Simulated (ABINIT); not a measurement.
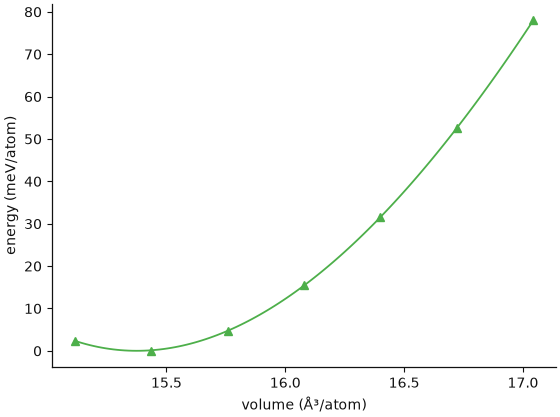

The picture above shows the energy against volume.

Method: plane-wave DFT, no spin polarisation; energies at scaled volumes of the given cell, shape and fractions fixed, counted from the fit's minimum, third-order Birch-Murnaghan fit (ABINIT 10.8.3). Level: PBE with D3(BJ).

Question: For which of these solids was it computed?
A. PIr₂, Fm-3m (No. 225)
B. YSb, Fm-3m (No. 225)
C. TiPd, Pm-3m (No. 221)

Answer: C, TiPd: energy from 0.07 meV/atom to 78.03 meV/atom, V0 15.38 Å³/atom, B0 166 GPa. The others give: YSb, energy from 0.49 meV/atom to 44.52 meV/atom, V0 28.73 Å³/atom, B0 65.3 GPa; PIr₂, energy from 0.06 meV/atom to 58.80 meV/atom, V0 14.17 Å³/atom, B0 301 GPa.

For PIr₂, limits of the calculation: pressures at fixed basis lie under the slope of the energies.

For TiPd, limits of the calculation: pressures at fixed basis lie under the slope of the energies.

For YSb, limits of the calculation: pressures at fixed basis lie under the slope of the energies.

Time and hardware: 3 timed runs behind this (PBE+D3(BJ) equation of state; inputs of 2 to 3 atoms) took 2.2 to 5.9 min of wall time each, on one thread of Arm Neoverse V1. Launch command: `abinit run.abi > log 2>&1`. The hosts were shared with other jobs, which can slow a run.
